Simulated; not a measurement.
## P_F in LiF (Fm-3m), charge +1

How does the lattice of LiF (Fm-3m) respond to P_F at charge +1, and which states lie at the filling edge? The model is a cell of 54 host atoms with 1 F taken out and 1 P put in.

Calculated with an electronic-structure code; plane-wave PAW DFT, PBEsol; relaxation and single points of a defect supercell at fixed charge in a uniform background.

## 1. The structure

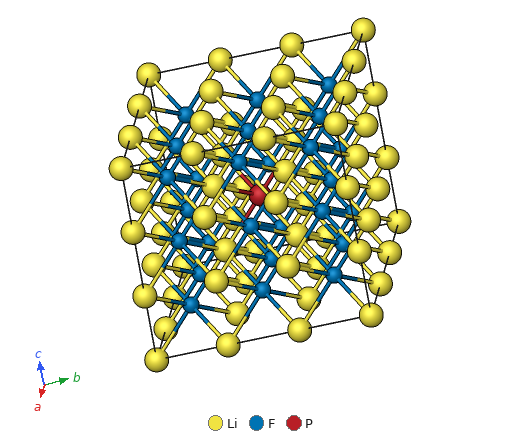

The starting structure, seen slightly off an axis (lithium yellow, fluorine blue, phosphorus red). Bonds to atoms that aren't drawn are left out. Some periodic images of atoms are drawn too.

The cell holds 54 atoms: 27 Li, 26 F and 1 P. Its edges and angles: a = 8.499 Å, b = 8.499 Å, c = 8.499 Å, α = 60.0°, β = 60.0°, γ = 60.0°. It derives from LiF (space group Fm-3m). Nearest the centre at fractional (0.500, 0.500, 0.500): P28 at 0.00 Å, Li29 at 2.00 Å, Li35 at 2.00 Å, Li51 at 2.00 Å, Li47 at 2.00 Å, Li45 at 2.00 Å, Li33 at 2.00 Å, F12 at 2.83 Å. The cell carries charge +1.

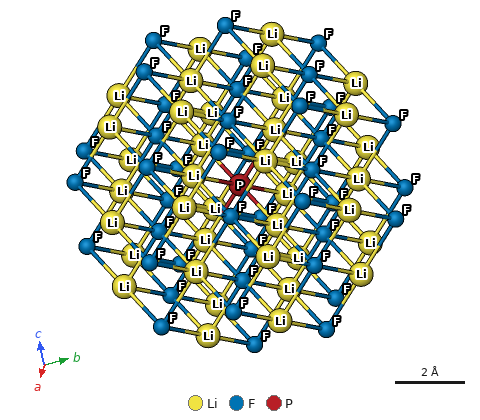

The atoms within 5 Å of the centre.

Known beforehand: the electronic dielectric constant, 2.09, and the static one, 9.46, from a response run on this crystal (DFPT, PBEsol) at that run's own cell.

The cell's shortest repeat is 8.5 Å.

The run is spin-polarised, with the moment locked to 3 μB.

## 2. Geometry, PBEsol

Each atom starts 0.05 Å or so off its site in a random direction: a symmetric start keeps its symmetry, and would miss off-centre moves and Jahn–Teller distortions. Forces are taken at one point at (¼, ¼, ¼). The cell holds 1 electron fewer than the neutral one, with a uniform background that keeps it neutral on the whole. The moment is locked at 3 μB to get this spin state; other moments, where tried, are runs of their own.

qp1_M3.relax/input.yaml reads:

```yaml
crystal:
  lattice:
    - [0.0, 6.00988155, 6.00988155]
    - [6.00988155, 0.0, 6.00988155]
    - [6.00988155, 6.00988155, 0.0]
  atoms:
    - { symbol: Li, position: [0.0, 0.0, 0.0] }
    - { symbol: F, position: [0.16666667, 0.16666667, 0.16666667] }
    - { symbol: Li, position: [0.0, 0.0, 0.33333333] }
    - { symbol: F, position: [0.16666667, 0.16666667, 0.5] }
    - { symbol: Li, position: [0.0, 0.0, 0.66666667] }
    - { symbol: F, position: [0.16666667, 0.16666667, 0.83333333] }
    - { symbol: Li, position: [0.0, 0.33333333, 0.0] }
    - { symbol: F, position: [0.16666667, 0.5, 0.16666667] }
    - { symbol: Li, position: [0.0, 0.33333333, 0.33333333] }
    - { symbol: F, position: [0.16666667, 0.5, 0.5] }
    - { symbol: Li, position: [0.0, 0.33333333, 0.66666667] }
    - { symbol: F, position: [0.16666667, 0.5, 0.83333333] }
    - { symbol: Li, position: [0.0, 0.66666667, 0.0] }
    - { symbol: F, position: [0.16666667, 0.83333333, 0.16666667] }
    - { symbol: Li, position: [0.0, 0.66666667, 0.33333333] }
    - { symbol: F, position: [0.16666667, 0.83333333, 0.5] }
    - { symbol: Li, position: [0.0, 0.66666667, 0.66666667] }
    - { symbol: F, position: [0.16666667, 0.83333333, 0.83333333] }
    - { symbol: Li, position: [0.33333333, 0.0, 0.0] }
    - { symbol: F, position: [0.5, 0.16666667, 0.16666667] }
    - { symbol: Li, position: [0.33333333, 0.0, 0.33333333] }
    - { symbol: F, position: [0.5, 0.16666667, 0.5] }
    - { symbol: Li, position: [0.33333333, 0.0, 0.66666667] }
    - { symbol: F, position: [0.5, 0.16666667, 0.83333333] }
    - { symbol: Li, position: [0.33333333, 0.33333333, 0.0] }
    - { symbol: F, position: [0.5, 0.5, 0.16666667] }
    - { symbol: Li, position: [0.33333333, 0.33333333, 0.33333333] }
    - { symbol: P, position: [0.5, 0.5, 0.5] }
    - { symbol: Li, position: [0.33333333, 0.33333333, 0.66666667] }
    - { symbol: F, position: [0.5, 0.5, 0.83333333] }
    - { symbol: Li, position: [0.33333333, 0.66666667, 0.0] }
    - { symbol: F, position: [0.5, 0.83333333, 0.16666667] }
    - { symbol: Li, position: [0.33333333, 0.66666667, 0.33333333] }
    - { symbol: F, position: [0.5, 0.83333333, 0.5] }
    - { symbol: Li, position: [0.33333333, 0.66666667, 0.66666667] }
    - { symbol: F, position: [0.5, 0.83333333, 0.83333333] }
    - { symbol: Li, position: [0.66666667, 0.0, 0.0] }
    - { symbol: F, position: [0.83333333, 0.16666667, 0.16666667] }
    - { symbol: Li, position: [0.66666667, 0.0, 0.33333333] }
    - { symbol: F, position: [0.83333333, 0.16666667, 0.5] }
    - { symbol: Li, position: [0.66666667, 0.0, 0.66666667] }
    - { symbol: F, position: [0.83333333, 0.16666667, 0.83333333] }
    - { symbol: Li, position: [0.66666667, 0.33333333, 0.0] }
    - { symbol: F, position: [0.83333333, 0.5, 0.16666667] }
    - { symbol: Li, position: [0.66666667, 0.33333333, 0.33333333] }
    - { symbol: F, position: [0.83333333, 0.5, 0.5] }
    - { symbol: Li, position: [0.66666667, 0.33333333, 0.66666667] }
    - { symbol: F, position: [0.83333333, 0.5, 0.83333333] }
    - { symbol: Li, position: [0.66666667, 0.66666667, 0.0] }
    - { symbol: F, position: [0.83333333, 0.83333333, 0.16666667] }
    - { symbol: Li, position: [0.66666667, 0.66666667, 0.33333333] }
    - { symbol: F, position: [0.83333333, 0.83333333, 0.5] }
    - { symbol: Li, position: [0.66666667, 0.66666667, 0.66666667] }
    - { symbol: F, position: [0.83333333, 0.83333333, 0.83333333] }
  host:
    repeats: [3, 3, 3]
    atoms:
      - { symbol: Li, position: [0.0, 0.0, 0.0] }
      - { symbol: F, position: [0.5, 0.5, 0.5] }
total_charge: 1
basis:
  ecutwfc: 420
  xc_grid: 2
hamiltonian:
  xc: pbesol
  pseudopotentials: { kind: paw, paw: { folder: soft_1 }, xc_functional: pbe }
kpoints:
  mp_grid: { grid: [1, 1, 1], shift: [0.25, 0.25, 0.25] }
magnetization:
  spin_polarized: true
  initial_magnetization: 3
  spin_locking: { lock_magnetization: hard }
scf:
  occupations: { method: fixed }
  max_iter: 100
output:
  forces: true
  charged_corrections:
    epsilon: 2.09
    static_epsilon: 9.46
    defect_position: [0.5, 0.5, 0.5]
relax:
  f_tol: 0.02
  max_steps: 80
  random_displacement: { amplitude: 0.05, seed: 643 }
checkpoint:
  write: "../qp1_M3.relax.run"
  compress: false
  write_wavefunctions: true
  write_every: 100000
```

Run with:

```bash
dft run input.yaml --threads 4 --pin off --max-ram 7536MiB --backend cpu --events-out ev --progress --plain --runs-dir out
```

Numbers of over 12 decimals in the logs are rounded to 6 here.

The log of the run:

```text
[... repeated set-up lines and file paths are left out, and long positions are rounded to six places ...]
Engine: dft, aarch64-unknown-linux-gnu
Pseudopotentials: kind: paw
Pseudopotential: Li, paw, valence charge 3, recommended cutoff 420 eV (normal), soft_1/Li.paw
Pseudopotential: F, paw, valence charge 7, recommended cutoff 420 eV (normal), soft_1/F.paw
Pseudopotential: P, paw, valence charge 5, recommended cutoff 420 eV (normal), soft_1/P.paw
Functional definition: PBEsol
  exchange = pbesol_x
  correlation = pbesol_c
Crystal: 54 atoms, lattice volume = 434.138 Å³
Basis set: ecut = 420 eV, 8441 PW (Γ), exchange–correlation on 120×120×120 points (8 copies of the dense FFT grid, shifted against one another)
Bands: 189, of which v1, the nominal top of the filled ones, is band 134 counted from 1 (133 counted from 0)
Symmetry: 1 space group operations
k-points: 1
Non-local potential: Li, projectors of the file, l = 0: 3, l = 1: 2, l = 2: 1
Non-local potential: F, projectors of the file, l = 0: 2, l = 1: 2, l = 2: 1
Non-local potential: P, projectors of the file, l = 0: 2, l = 1: 2, l = 2: 1
PAW form: soft (Blöchl's): semilocal exchange-correlation on the pseudo side does not see the compensation charge
PAW frozen core: F, regenerated for the run's functional, and the local potential with it (the file was generated under x = pbe(κ = 0.804, μ = 0.219515), c = pbe(β = 0.066725))
PAW frozen core: P, regenerated for the run's functional, and the local potential with it (the file was generated under x = pbe(κ = 0.804, μ = 0.219515), c = pbe(β = 0.066725))
PAW one-centre angular grid: Li, 110 points (default); XC on 64 Gauss nodes
PAW one-centre angular grid: F, 110 points (default); XC on 64 Gauss nodes
PAW one-centre angular grid: P, 110 points (default); XC on 64 Gauss nodes
Initial density: superposition of atomic densities (chi_scale 0.1, normalization cell, long waves kept (reshape's long-wave potential 0.51 eV rms))
Starting moments: Σ|m| = 3 μB on 54 of 54 sites
Initial wavefunctions: pseudopotential atomic-orbital guess
Functional: x = pbesol(κ = 0.804, μ = 0.123457), c = pbesol(β = 0.046)
SCF iter   1: F=—  HF=-27110.972751 eV  |F-HF|=—  |Δ(HF+E_count)|=         —  Δρ=5.24e-2 (↑3.44e-2 ↓5.24e-2)  dr2=4.95e1  dr2_m=8.47e-1  M=3.000 μB ∫|m|=3.033 μB  β_m=0.30  ethr=3.10e-3  ⟨swp⟩=6.0  Hψ=1231  notcnv=0  defer=101
preconditioner: auto → Resta (q_TF=auto, 2.516 Å⁻¹)  ε∞=2.9  [insulator: Δε(μ)=0.016 eV  Ē_g=18.700 eV  n_scr=112 (ndim 8)  ℏωp=26.0 eV  f_vac=0.000  ε∞_Penn≈2.9]
spin=Collinear: Resta preconditioning applied to the charge; magnetization (m = ρ↑ − ρ↓) channel mixes plain (no charge-response kernel on spin).
SCF iter   2: F=—  HF=-27107.926927 eV  |F-HF|=—  |Δ(HF+E_count)|=    3.05e0  Δρ=3.32e-2 (↑2.31e-2 ↓3.32e-2)  dr2=5.77e0  dr2_m=9.41e-1  M=3.000 μB ∫|m|=3.162 μB  β_m=0.32  ethr=3.10e-3  ⟨swp⟩=3.0  Hψ=572  notcnv=0  defer=103
SCF iter   3: F=—  HF=-27109.085525 eV  |F-HF|=—  |Δ(HF+E_count)|=    1.16e0  Δρ=2.25e-2 (↑1.64e-2 ↓2.25e-2)  dr2=2.57e0  dr2_m=4.95e-1  M=3.000 μB ∫|m|=3.143 μB  β_m=0.63  ethr=2.16e-3  ⟨swp⟩=2.0  Hψ=400  notcnv=0  defer=105
SCF iter   4: F=—  HF=-27110.416128 eV  |F-HF|=—  |Δ(HF+E_count)|=    1.33e0  Δρ=6.73e-3 (↑5.69e-3 ↓6.73e-3)  dr2=4.02e-1  dr2_m=9.52e-3  M=3.000 μB ∫|m|=3.094 μB  β_m=0.58  ethr=9.64e-4  ⟨swp⟩=3.0  Hψ=456  notcnv=0  defer=105
SCF iter   5: F=—  HF=-27110.376364 eV  |F-HF|=—  |Δ(HF+E_count)|=   3.98e-2  Δρ=1.07e-3 (↑1.03e-3 ↓1.07e-3)  dr2=1.52e-2  dr2_m=5.98e-4  M=3.000 μB ∫|m|=3.083 μB  β_m=0.70  ethr=1.51e-4  ⟨swp⟩=2.0  Hψ=562  notcnv=0  defer=106
SCF iter   6: F=—  HF=-27110.385322 eV  |F-HF|=—  |Δ(HF+E_count)|=   8.96e-3  Δρ=4.96e-4 (↑4.96e-4 ↓4.42e-4)  dr2=2.45e-3  dr2_m=5.32e-5  M=3.000 μB ∫|m|=3.074 μB  β_m=0.70  ethr=5.68e-6  ⟨swp⟩=2.5  Hψ=449  notcnv=0  defer=107
SCF iter   7: F=—  HF=-27110.386563 eV  |F-HF|=—  |Δ(HF+E_count)|=   1.24e-3  Δρ=1.50e-4 (↑1.11e-4 ↓1.50e-4)  dr2=2.75e-4  dr2_m=1.42e-5  M=3.000 μB ∫|m|=3.072 μB  β_m=0.76  ethr=9.19e-7  ⟨swp⟩=2.0  Hψ=489  notcnv=0  defer=107
SCF iter   8: F=—  HF=-27110.386563 eV  |F-HF|=—  |Δ(HF+E_count)|=   4.36e-7  Δρ=1.03e-4 (↑7.19e-5 ↓1.03e-4)  dr2=1.12e-4  dr2_m=5.07e-6  M=3.000 μB ∫|m|=3.072 μB  β_m=0.69  ethr=1.03e-7  ⟨swp⟩=2.0  Hψ=485  notcnv=0  defer=107
SCF iter   9: F=—  HF=-27110.386539 eV  |F-HF|=—  |Δ(HF+E_count)|=   2.31e-5  Δρ=4.42e-5 (↑1.03e-5 ↓4.42e-5)  dr2=2.44e-5  dr2_m=1.89e-6  M=3.000 μB ∫|m|=3.072 μB  β_m=0.76  ethr=4.20e-8  ⟨swp⟩=2.0  Hψ=427  notcnv=0  defer=107
SCF iter  10: F=-27110.386530 eV  HF=-27110.386530 eV  |F-HF|=9.36e-9  |Δ(HF+E_count)|=   9.07e-6  Δρ=9.74e-6 (↑8.86e-6 ↓9.74e-6)  dr2=1.07e-6  dr2_m=4.67e-8  M=3.000 μB ∫|m|=3.072 μB  ethr=3.75e-9  ⟨swp⟩=3.5  Hψ=872  notcnv=0
SCF 1 converged in 10 iterations: F = -27110.386530 eV  dr2 = 1.07e-6
  greatest PAW one-centre occupation: 1.000 electrons in one spin orbital (limit 2), on the Li atom at site 46 (counted from 0), in its partial waves of l = 0
relax step   1: F+E_penalty+E_count = -27110.38653041 eV  Δ(F+E_penalty+E_count) = +0.000e0 eV  max|allowed force component| = 4.111e0 eV/Å  Δτ_max = 0.0000 Å  (10 SCF iters, dr2 threshold 1.00e-5 eV, accepted)
[... the SCF cycles and remarks between the steps are left out from here to the last step ...]
relax step   2: F+E_penalty+E_count = -27112.66852918 eV  Δ(F+E_penalty+E_count) = -2.282e0 eV  max|allowed force component| = 2.364e0 eV/Å  Δτ_max = 0.1282 Å  (5 SCF iters, dr2 threshold 1.00e-4 eV, accepted)
relax step   3: F+E_penalty+E_count = -27113.93374281 eV  Δ(F+E_penalty+E_count) = -1.265e0 eV  max|allowed force component| = 3.209e-1 eV/Å  Δτ_max = 0.1965 Å  (6 SCF iters, dr2 threshold 1.00e-4 eV, accepted)
relax step   4: F+E_penalty+E_count = -27113.97200694 eV  Δ(F+E_penalty+E_count) = -3.826e-2 eV  max|allowed force component| = 4.591e-2 eV/Å  Δτ_max = 0.0361 Å  (6 SCF iters, dr2 threshold 6.44e-6 eV, accepted)
relax step   5: F+E_penalty+E_count = -27113.96975010 eV  Δ(F+E_penalty+E_count) = +2.257e-3 eV  max|allowed force component| = 4.535e-2 eV/Å  Δτ_max = 0.0169 Å  (6 SCF iters, rejected (line search))
SCF iter   1: F=—  HF=-27113.971085 eV  |F-HF|=—  |Δ(HF+E_count)|=         —  Δρ=6.53e-4 (↑4.67e-4 ↓6.53e-4)  dr2=2.09e-3  dr2_m=8.34e-5  M=3.000 μB ∫|m|=3.059 μB  β_m=0.30  ethr=8.30e-6  ⟨swp⟩=4.5  Hψ=665  notcnv=0  defer=106
SCF iter   2: F=—  HF=-27113.971552 eV  |F-HF|=—  |Δ(HF+E_count)|=   4.67e-4  Δρ=4.62e-4 (↑3.30e-4 ↓4.62e-4)  dr2=1.09e-3  dr2_m=4.44e-5  M=3.000 μB ∫|m|=3.059 μB  β_m=0.65  ethr=7.82e-7  ⟨swp⟩=1.0  Hψ=394  notcnv=0  defer=106
SCF iter   3: F=—  HF=-27113.972087 eV  |F-HF|=—  |Δ(HF+E_count)|=   5.36e-4  Δρ=6.58e-5 (↑6.09e-5 ↓6.58e-5)  dr2=4.67e-5  dr2_m=4.37e-7  M=3.000 μB ∫|m|=3.059 μB  β_m=0.59  ethr=4.09e-7  ⟨swp⟩=2.0  Hψ=546  notcnv=0  defer=104
SCF iter   4: F=—  HF=-27113.972615 eV  |F-HF|=—  |Δ(HF+E_count)|=   5.27e-4  Δρ=2.17e-5 (↑1.94e-5 ↓2.17e-5)  dr2=3.07e-6  dr2_m=1.33e-7  M=3.000 μB ∫|m|=3.059 μB  β_m=0.76  ethr=1.75e-8  ⟨swp⟩=2.5  Hψ=475  notcnv=0  defer=102
SCF iter   5: F=—  HF=-27113.972617 eV  |F-HF|=—  |Δ(HF+E_count)|=   1.92e-6  Δρ=4.50e-6 (↑4.07e-6 ↓4.50e-6)  dr2=2.03e-7  dr2_m=6.65e-9  M=3.000 μB ∫|m|=3.059 μB  β_m=0.84  ethr=1.15e-9  ⟨swp⟩=2.5  Hψ=544  notcnv=0  defer=102
SCF iter   6: F=-27113.972617 eV  HF=-27113.972617 eV  |F-HF|=4.83e-8  |Δ(HF+E_count)|=   1.23e-7  Δρ=2.84e-6 (↑2.59e-6 ↓2.84e-6)  dr2=6.94e-8  dr2_m=4.46e-10  M=3.000 μB ∫|m|=3.059 μB  ethr=3.75e-11  ⟨swp⟩=4.0  Hψ=987  notcnv=0
SCF 6 converged in 6 iterations: F = -27113.972617 eV  dr2 = 6.94e-8
relax step   6: F+E_penalty+E_count = -27113.97261674 eV  Δ(F+E_penalty+E_count) = -6.098e-4 eV  max|allowed force component| = 5.162e-3 eV/Å  Δτ_max = 0.0062 Å  (6 SCF iters, accepted)
NSCF: frozen V_eff on 1 k-points
the band table was solved once a step of the walk had ended and its energy, with any forces and stress, was formed, with the checks that follow a solve (1883 applications of the Hamiltonian). They found nothing against the state; [...]
SCF converged after 6 iterations
Stability checked in part: among states of this total moment the steps that led to this state did not find it unstable. No probe was made; neither looks for a lower state of another moment (fixed_total_moment; see scf.lower_state_search)
Magnetization: 3.0000 μB (135.0000 up, 132.0000 down)
Absolute magnetization: 3.0572 μB (∫|ρ↑−ρ↓|, with the PAW one-centre terms)
Spin contamination: 0.0021 ħ² per cell (⟨S²⟩ above its minimum at these occupations)
Per-site moments (μB) at R_I (Å): [(4.39720846801553e-5, 0.799264), (-0.000190006, 0.823731), (8.814962434193058e-5, 0.821346), [... 51 left out ...]
Free energy (F): -27113.972617 eV
Harris-Foulkes:  -27113.972617 eV  (|F-HF|=4.83e-8)
Internal energy: -27113.972617 eV  (E = F + TS)
E sigma→0 (E₀):  -27113.972617 eV
Fermi energy:    3.751913 (↑ 3.751913, ↓ 1.249633) eV
--- Per-component energies (eV) ---
  E_band       = -3028.333307
  E_kinetic    = 5691.686792
  E_local      = -17162.229606  (includes V_loc(G=0)·N_el)
  E_nonlocal   = 1787.641284
  E_hartree    = 5975.837270
  E_xc         = -2307.503762
  E_vxc        = -2949.003774  (∫ρ·V_xc dr)
  E_paw        = -6309.541126  (= ΣΔE_a)
  E_vpaw       = -2348.148325  (= ΣTr[D̂ρ^β])
  E_aug_tail   = 0.025966  (compensation charges beyond the density's cutoff)
  E_ewald      = -14791.039040
  E_core_change = 1.149605  (= ΣΔE_core)
  E_smearing   = -0.000000  (= −TS)
  E_closure    = 0.000000  (closes the sum)
  E_deformation_potential = 16.135177  (in the stress; not in F)
  Σ components = -27113.972617   (vs F -27113.972617, Δ=0.00e0)
--- Forces (eV/Å), atoms counted from 1 ---
  atom   1  Li     0.00183251     0.00085526    -0.00089205
  atom   2  F     -0.00035125     0.00247536     0.00110613
  [... 7 atoms left out ...]
  atom  10  F     -0.00006308     0.00070387    -0.00028408
  [... 13 atoms left out ...]
  atom  24  F      0.00024532     0.00038153     0.00189408
  [... 3 atoms left out ...]
  atom  28  P      0.00516230     0.00387047     0.00042800
  atom  29  Li    -0.00230081    -0.00336447     0.00072528
  [... 2 atoms left out ...]
  atom  32  F      0.00120001     0.00099614     0.00007660
  atom  33  Li     0.00047176    -0.00063569     0.00040471
  [... 1 atom left out ...]
  atom  35  Li    -0.00350266    -0.00426704    -0.00463181
  [... 9 atoms left out ...]
  atom  45  Li     0.00206416    -0.00178555     0.00206579
  [... 1 atom left out ...]
  atom  47  Li    -0.00286031    -0.00274527    -0.00072095
  [... 3 atoms left out ...]
  atom  51  Li    -0.00233882    -0.00286170    -0.00144909
  [... 3 atoms left out ...]
  max |Σ_I F_I| component: 2.52e-5 eV/Å
--- Charged-cell corrections in eV (Makov–Payne, q = +1.000 e, ε = 9.460) ---
  F (periodic)     = -27113.972617  (uncorrected; the corrections below are reported, never added to it)
  E_corr1          = +0.290309  (monopole, q²α_M/2εL)
  F Makov-Payne    = -27113.682307  (F + E_corr1; no measured alignment; for a localised charge, not one spread in a band: unchecked)
  no potential alignment in this run, which stands beside a crystal: run the host's input off dft write-host-input, and read the two finished runs by dft place-levels (neither reads a slab, a wire or a sheet, whose cell leaves a vacuum)
--- Band table (eV) ---
  k-point 0 ↑: bands = ["-39.0079", "-39.0005", "-38.9991", "-38.9987", [... 181 left out ...] "18.6411", "18.7319", "18.8087", "18.8089"]
  k-point 0 ↓: bands = ["-38.9856", "-38.9784", "-38.9768", "-38.9764", [... 181 left out ...] "18.6598", "18.8366", "18.8847", "18.8850"]
--- Relaxed structure (6 steps of the walk, 5 accepted, 0 SCFs on fresh bases) ---
  F+E_penalty+E_count = -27113.97261674 eV   max|allowed force component| = 5.162e-3 eV/Å
  atoms:
    - { symbol: Li, position: [-0.000119, 3.547379507677261e-5, 0.000233] }
    - { symbol: F, position: [0.166021, 0.166237, 0.166525] }
    [... 7 atoms left out ...]
    - { symbol: F, position: [0.165134, 0.500039, 0.500294] }
    [... 13 atoms left out ...]
    - { symbol: F, position: [0.499781, 0.165083, 0.835393] }
    [... 3 atoms left out ...]
    - { symbol: P, position: [0.499848, 0.500009, 0.499995] }
    - { symbol: Li, position: [0.306910, 0.307079, 0.693402] }
    [... 2 atoms left out ...]
    - { symbol: F, position: [0.499827, 0.835001, 0.165399] }
    - { symbol: Li, position: [0.306748, 0.692629, 0.307424] }
    [... 1 atom left out ...]
    - { symbol: Li, position: [0.307997, 0.692924, 0.693225] }
    [... 9 atoms left out ...]
    - { symbol: Li, position: [0.692621, 0.306663, 0.307623] }
    [... 1 atom left out ...]
    - { symbol: Li, position: [0.692631, 0.307910, 0.693342] }
    [... 3 atoms left out ...]
    - { symbol: Li, position: [0.692933, 0.692875, 0.308198] }
    [... 3 atoms left out ...]
```

Run time: 40 s. Hardware: 4 threads of Arm Neoverse V1, shared host; peak memory 1.2 GiB; 2.6 min of CPU time.

(Continued in part 2 of 2.)

[Logs are printed without paths, hosts, clocks, repeated set-up lines and the standing remarks that a program may print on its own settings, such as how far it seeks lower states.]

[Hosts, paths, dates, database ids (printed as entryN), source tags and the programs' standing remarks are cut or masked in the printed files.]

[A defect's name tells the site on which it was built; relaxed atoms can leave that site.]

[For some hosts the program warned that the k-mesh of the response run may be too coarse for force constants and the static dielectric constant; such warnings are not shown here.]
